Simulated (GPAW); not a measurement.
# Optical spectrum of WC (Qusongite), level by level

How far do the settings move the optical read-outs of WC (Qusongite)?

Method: DFT, LDA, plane-wave PAW (GPAW data sets), scalar-relativistic, RPA, optical limit, in GPAW 26.7.0.

## (1) The starting structure

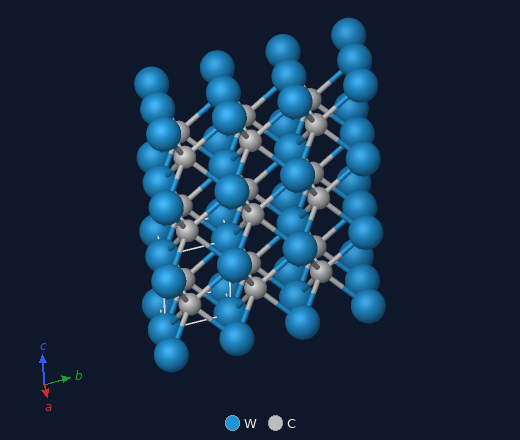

The cell as given, slightly off an axis (tungsten blue, carbon light grey). 2×3×3 cells are drawn. Bonds to atoms that aren't drawn are left out. Some periodic images of atoms are drawn too.

## (2) Ground state

First the ground state: is it a metal or has it a gap?

This step: DFT, LDA, plane-wave PAW (GPAW data sets), scalar-relativistic, ground state (GPAW 26.7.0).

gs.py

```python
from ase import Atoms
from ase.dft.bandgap import bandgap
from gpaw import GPAW, PW, FermiDirac

atoms = Atoms(['W', 'C'],
              cell=[[2.90650000, 0.00000000, 0.00000000],
                    [-1.45325000, 2.51710284, 0.00000000],
                    [0.00000000, 0.00000000, 2.83660000]],
              scaled_positions=[[0.00000000, 0.00000000, 0.00000000],
                                [0.66666667, 0.33333333, 0.50000000]],
              pbc=[True, True, True])
atoms.calc = GPAW(mode=PW(450), xc='LDA', kpts={'size': (9, 9, 8), 'gamma': True},
                  occupations=FermiDirac(0.05), maxiter=150, txt='gs.txt')
print('energy (eV)', atoms.get_potential_energy())
print('Fermi level (eV)', atoms.calc.get_fermi_level())
print('valence electrons', atoms.calc.get_number_of_electrons())
print('gap (eV)', bandgap(atoms.calc, output=None)[0])
print('direct gap (eV)', bandgap(atoms.calc, direct=True, output=None)[0])
atoms.calc.write('gs.gpw')
```

Launch:

```sh
$ OMP_NUM_THREADS=1 python gs.py
```

Numbers of over 12 decimals in the logs are rounded to 6 here.

Output:

```text
__  _  _
 | _ |_)|_||  |
 |__||  | ||/\| - 26.7.0

Versions:
  Python: 3.12.14
  ASE:    3.29.0
  Numpy:  2.5.5
  Scipy:  1.18.1
  Libxc:  7.0.0

Input parameters:
  mode=PW(ecut=450.000000),
  kpts=MonkhorstPack(size=(9, 9, 8), gamma=True),
  maxiter=150,
  occupations=Occupations(name='fermi-dirac', width=0.05, fixmagmom=False),
  xc=XC(name='LDA')

Diagonalizing LCAO Hamiltonian
Converting LCAO to pw mode

[...]
| band index |      eig [eV] | occ [0-2] |
|          0 |       -59.936 |     2.000 |
|          1 |       -24.179 |     2.000 |
|          2 |       -24.064 |     2.000 |
[...]
|         13 |        20.323 |     0.000 |
|         14 |        28.215 |     0.000 |

No gap
No difference between direct/indirect transitions

--- standard output ---
energy (eV) -23.442162
Fermi level (eV) 13.806429
valence electrons 18.0
gap (eV) 0.0
direct gap (eV) 0.0
[key lines of the parts left out:]
Converged in 8 steps
Free energy:     -23.443802
dipole moment: (-4.692787, -9.834702, -10.602233)  # |e|*Ang
```

Wall time 14 s (1 thread of Arm Neoverse V2, shared host); peak memory 0.14 GiB.

This step gave:

| Quantity | Value |
| --- | --- |
| energy | -23.44 eV |
| Fermi energy | 13.81 eV |
| electrons | 18 |

There are states at the Fermi level within the smearing, so the occupations stay smeared and the carriers get a Drude term.

## (3) Bands for the response

The response needs many more empty bands than the density does.

This step: DFT, LDA, plane-wave PAW (GPAW data sets), scalar-relativistic, bands at fixed density (GPAW 26.7.0).

nscf.py

```python
from ase.dft.bandgap import bandgap
from gpaw import GPAW, FermiDirac

calc = GPAW('gs.gpw').fixed_density(kpts={'size': (18, 18, 18), 'gamma': True}, nbands=25, convergence={'bands': 19},
                                    occupations=FermiDirac(0.05), txt='nscf.txt')
print('gap (eV)', bandgap(calc, output=None)[0])
print('direct gap (eV)', bandgap(calc, direct=True, output=None)[0])
calc.write('full.gpw', mode='all')
```

Launch:

```sh
$ OMP_NUM_THREADS=1 python nscf.py
```

Output:

```text
Diagonalizing LCAO Hamiltonian
Converting LCAO to pw mode
convergence criteria:
- Maximum integral of absolute [eigenst]ate change: 4e-08 eV^2 / valence electron
maximum number of iterations: 150

SCF iterations
|iter     |      energy | eigst |  dens |
|iter:   1||             | +2.17 |       |
|iter:   2||             | -0.29 |       |
|iter:   3||             | -2.29 |       |
|iter:   4||             | -4.04 |       |
|iter:   5||             | -5.88 |       |
|iter:   6||             | -7.47c|       |
SCF steps: 6
  __  _  _
 | _ |_)|_||  |
 |__||  | ||/\| - 26.7.0

Versions:
  Python: 3.12.14
  ASE:    3.29.0
  Numpy:  2.5.5
  Scipy:  1.18.1
  Libxc:  7.0.0

Input parameters:
  mode=PW(ecut=450.000000),
  convergence={'bands': 19},
  gpts=array([15, 15, 14]),
  kpts=MonkhorstPack(size=(18, 18, 18), gamma=True),
  maxiter=150,
  nbands=25,
  occupations=Occupations(name='fermi-dirac', width=0.05, fixmagmom=False),
  parallel={},
  xc=XC(name='LDA')

--- standard output ---
gap (eV) 0.0
direct gap (eV) 0.0
```

It took 1.8 min on 1 thread; peak memory 0.4 GiB.

## (4) Dielectric function, RPA

Transitions between filled and empty bands, summed over the zone, give the optical response, so mesh, band count and broadening shape it.

The induced potential is part of this response.

This step: DFT, LDA, plane-wave PAW (GPAW data sets), scalar-relativistic, RPA, optical limit (GPAW 26.7.0).

df.py

```python
from gpaw.response.df import DielectricFunction

df = DielectricFunction('full.gpw', frequencies={'type': 'nonlinear', 'domega0': 0.03, 'omega2': 8},
                        ecut=50,
                        eta=0.1,
                        nbands=19,
                        rate=0.05,
                        txt='df.txt')
for direction in ['x', 'z']:
    df.get_dielectric_function(xc='RPA', direction=direction, filename=f'df_{direction}.csv')
```

Launch:

```sh
$ OMP_NUM_THREADS=1 python df.py
```

Output:

```text
Using integrator: PointIntegrator
NonLinearFrequencyDescriptor(from 0.000 to 101.651 eV, 542 points)
Nonperiodic BCs:  [False False False]
Using integrator: PointIntegrator
NonLinearFrequencyDescriptor(from 0.000 to 101.651 eV, 542 points)
Nonperiodic BCs:  [False False False]
Using integrator: PointIntegrator

Calculating chi0 body with:
    Ground state adapter containing:
    Number of spins: 1
    Number of kpoints: 5832
    Number of irreducible kpoints: 910
    Number of completely occupied states: 8
    Number of partially occupied states: 10

[...]
Integral kind: spectral function wings

Calculating drude chi0 with:
    Number of frequency points:542
    Plasma frequency decay rate: 0.05 eV

    Ground state adapter containing:
    Number of spins: 1
    Number of kpoints: 5832
    Number of irreducible kpoints: 910
    Number of completely occupied states: 8
    Number of partially occupied states: 10

Symmetries of q_c:
    Direct symmetries (Uq -> q): 4
    Indirect symmetries (TUq -> q): 4
In total 8 allowed symmetries.

910 groups of equivalent kpoints. 84.396433% reduction.

Integral kind: intraband
Plasma frequency:
[[3.27+0.j 0.  +0.j 0.  +0.j]
 [0.  +0.j 3.27-0.j 0.  +0.j]
 [0.  +0.j 0.  +0.j 3.17+0.j]]
```

Wall time 21 s (1 thread); peak memory 0.27 GiB.

The Im ε has structure finer than the step of the table below, so its rows give means over 1 eV, whole bins alone (the curve runs from 0.305 to 19.9 eV). Peaks (eV: height): E ∥ x 1.4: 10.4, 3.3: 18.2, 4.1: 17.8, 6.8: 12.9; E ∥ z 1.8: 13.3, 2.9: 24.8, 3.2: 24.4, 7.4: 17.4.

Sum at mesh points, not converged in k. Table of Im ε by photon energy; means over each step:

```
photon energy (eV)  E ∥ x  E ∥ z
                 1   7.61   5.56
                 2   9.25   12.1
                 3   15.2   21.6
                 4   16.1   14.6
                 5   13.1   14.0
                 6   9.28   12.5
                 7   12.0   13.8
                 8   11.3   10.7
                 9   7.75   4.87
                10   5.72   3.82
                11   4.81   4.04
                12   3.42   4.82
                13   1.89   4.31
                14   1.86   3.19
                15   2.17   3.08
                16   2.34   1.53
                17   1.85   1.30
                18   1.65   1.34
                19  0.924  0.974
```

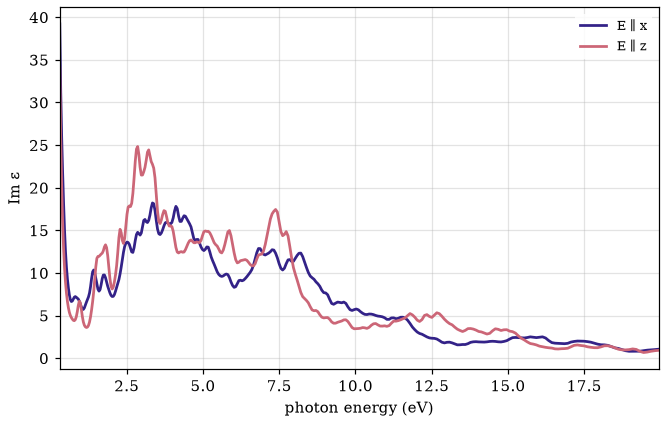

Im ε against photon energy.

## (5) Fewer bands

Against step 4, at the same geometry, the band count changes.

How many empty bands does the window need?

Edit df.py of step 4 so:

```diff
@@ -5,6 +5,6 @@
                         eta=0.1,
-                        nbands=19,
+                        nbands=12,
                         rate=0.05,
                         txt='df.txt')
-for direction in ['x', 'z']:
+for direction in ['x']:
     df.get_dielectric_function(xc='RPA', direction=direction, filename=f'df_{direction}.csv')
```

Launch:

```sh
$ OMP_NUM_THREADS=1 python df.py
```

Output:

```text
Using integrator: PointIntegrator
NonLinearFrequencyDescriptor(from 0.000 to 81.948 eV, 522 points)
Nonperiodic BCs:  [False False False]
Using integrator: PointIntegrator
NonLinearFrequencyDescriptor(from 0.000 to 81.948 eV, 522 points)
Nonperiodic BCs:  [False False False]
Using integrator: PointIntegrator

Calculating chi0 body with:
    Ground state adapter containing:
    Number of spins: 1
    Number of kpoints: 5832
    Number of irreducible kpoints: 910
    Number of completely occupied states: 8
    Number of partially occupied states: 10

[...]
Integral kind: spectral function wings

Calculating drude chi0 with:
    Number of frequency points:522
    Plasma frequency decay rate: 0.05 eV

    Ground state adapter containing:
    Number of spins: 1
    Number of kpoints: 5832
    Number of irreducible kpoints: 910
    Number of completely occupied states: 8
    Number of partially occupied states: 10

Symmetries of q_c:
    Direct symmetries (Uq -> q): 4
    Indirect symmetries (TUq -> q): 4
In total 8 allowed symmetries.

910 groups of equivalent kpoints. 84.396433% reduction.

Integral kind: intraband
Plasma frequency:
[[3.27+0.j 0.  +0.j 0.  +0.j]
 [0.  +0.j 3.27-0.j 0.  +0.j]
 [0.  +0.j 0.  +0.j 3.17+0.j]]
```

Elapsed: 14 s, on 1 thread; peak memory 0.27 GiB.

The runs together. Im ε against photon energy; read off at these points:

```
photon energy (eV)  base run  fewer bands
               1.0      6.15         6.14
               1.4      10.2         10.2
               2.0      7.32         7.30
               3.0      15.1         15.1
               3.3      17.6         17.6
               4.0      16.2         16.1
               5.0      12.7         12.7
               6.0      8.41         8.30
               6.8      12.7         12.2
               7.0      12.2         11.6
               8.0      11.6         9.01
               8.2      12.3         9.09
               9.0      7.67         5.32
              10.0      5.75         3.43
              11.0      4.63            -
              12.0      3.15            -
              13.0      1.87            -
              14.0      1.93            -
              15.0      2.14            -
              16.0      2.45            -
              17.0      1.81            -
              18.0      1.61            -
              19.0     0.817            -
```

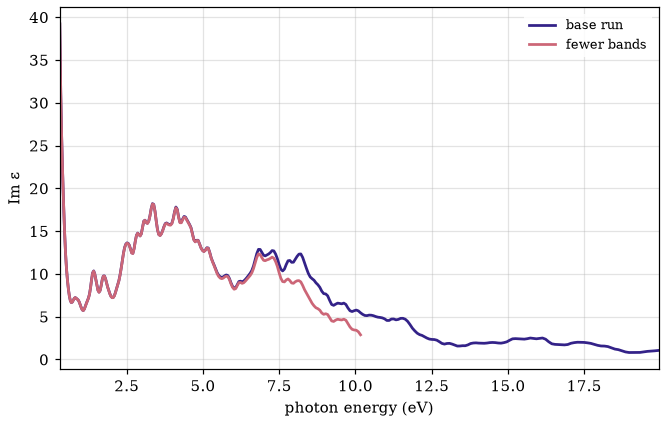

Im ε against photon energy.

## (6) ALDA kernel

The adiabatic LDA kernel adds short-range exchange and correlation to the response; in crystals it binds no excitons.

This step: DFT, LDA, plane-wave PAW (GPAW data sets), scalar-relativistic, linear-response TDDFT with the ALDA kernel, optical limit (GPAW 26.7.0).

df.py

```python
from gpaw.response.df import DielectricFunction

df = DielectricFunction('full.gpw', frequencies={'type': 'nonlinear', 'domega0': 0.03, 'omega2': 8},
                        ecut=50,
                        eta=0.1,
                        nbands=19,
                        rate=0.05,
                        txt='df.txt')
for direction in ['x']:
    df.get_dielectric_function(xc='ALDA', direction=direction, filename=f'df_{direction}.csv')
```

Launch:

```sh
$ OMP_NUM_THREADS=1 python df.py
```

Output:

```text
Using integrator: PointIntegrator
NonLinearFrequencyDescriptor(from 0.000 to 101.651 eV, 542 points)
Nonperiodic BCs:  [False False False]
Using integrator: PointIntegrator
NonLinearFrequencyDescriptor(from 0.000 to 101.651 eV, 542 points)
Nonperiodic BCs:  [False False False]
Using integrator: PointIntegrator

Calculating chi0 body with:
    Ground state adapter containing:
    Number of spins: 1
    Number of kpoints: 5832
    Number of irreducible kpoints: 910
    Number of completely occupied states: 8
    Number of partially occupied states: 10

[...]
Integral kind: spectral function wings

Calculating drude chi0 with:
    Number of frequency points:542
    Plasma frequency decay rate: 0.05 eV

    Ground state adapter containing:
    Number of spins: 1
    Number of kpoints: 5832
    Number of irreducible kpoints: 910
    Number of completely occupied states: 8
    Number of partially occupied states: 10

Symmetries of q_c:
    Direct symmetries (Uq -> q): 4
    Indirect symmetries (TUq -> q): 4
In total 8 allowed symmetries.

910 groups of equivalent kpoints. 84.396433% reduction.

Integral kind: intraband
Plasma frequency:
[[3.27+0.j 0.  +0.j 0.  +0.j]
 [0.  +0.j 3.27-0.j 0.  +0.j]
 [0.  +0.j 0.  +0.j 3.17+0.j]]
```

It took 21 s on 1 thread; peak memory 0.42 GiB.

The Im ε has structure finer than the step of the table below, so its rows give means over 1 eV, whole bins alone (the curve runs from 0.305 to 19.9 eV). Peaks (eV: height): base run 1.4: 10.4, 3.3: 18.2, 4.1: 17.8, 6.8: 12.9; ALDA kernel 1.4: 10.4, 3.3: 18.2, 4.1: 17.8, 6.8: 12.9, 8.2: 12.5.

The runs together. The Im ε by photon energy; means over each step:

```
photon energy (eV)  base run  ALDA kernel
                 1      7.61         7.64
                 2      9.25         9.31
                 3      15.2         15.2
                 4      16.1         16.0
                 5      13.1         12.9
                 6      9.28         9.24
                 7      12.0         12.0
                 8      11.3         11.4
                 9      7.75         7.82
                10      5.72         5.71
                11      4.81         4.79
                12      3.42         3.37
                13      1.89         1.87
                14      1.86         1.89
                15      2.17         2.22
                16      2.34         2.37
                17      1.85         1.88
                18      1.65         1.66
                19     0.924        0.933
```

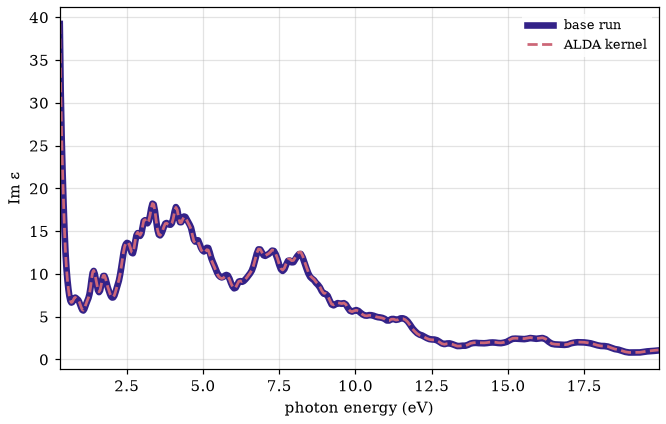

Im ε, plotted against photon energy.

## (7) Results

What this shows: The carriers' damping of 0.05 eV is typed, not computed; it shapes the response at the lowest energies. Spin-orbit coupling is left out although heavy atoms are present. In this version of GPAW the matrix elements of the optical limit are incomplete, which can lower ε − 1 by up to a tenth where first-row anions or d states rule, and shift it by more in d metals. GPAW's carrier term has the form −ωp²/(ω + i·rate)², which damps like twice the rate and fails at low energy, so the curves leave the lowest energies out. In the base run the sum runs over mesh points 0.14 Å⁻¹ apart with no interpolation, so peaks are partly noise of the mesh, and the Drude plasma energy, a sum over the Fermi surface, isn't converged.

[Machine, clock and banner lines and Python warnings are left out of the logs.]

[Logs are printed without paths, hosts, clocks, repeated set-up lines and the standing remarks that a program may print on its own settings, such as how far it seeks lower states.]

[Hosts, paths, dates, database ids (printed as entryN), source tags and the programs' standing remarks are cut or masked in the printed files.]
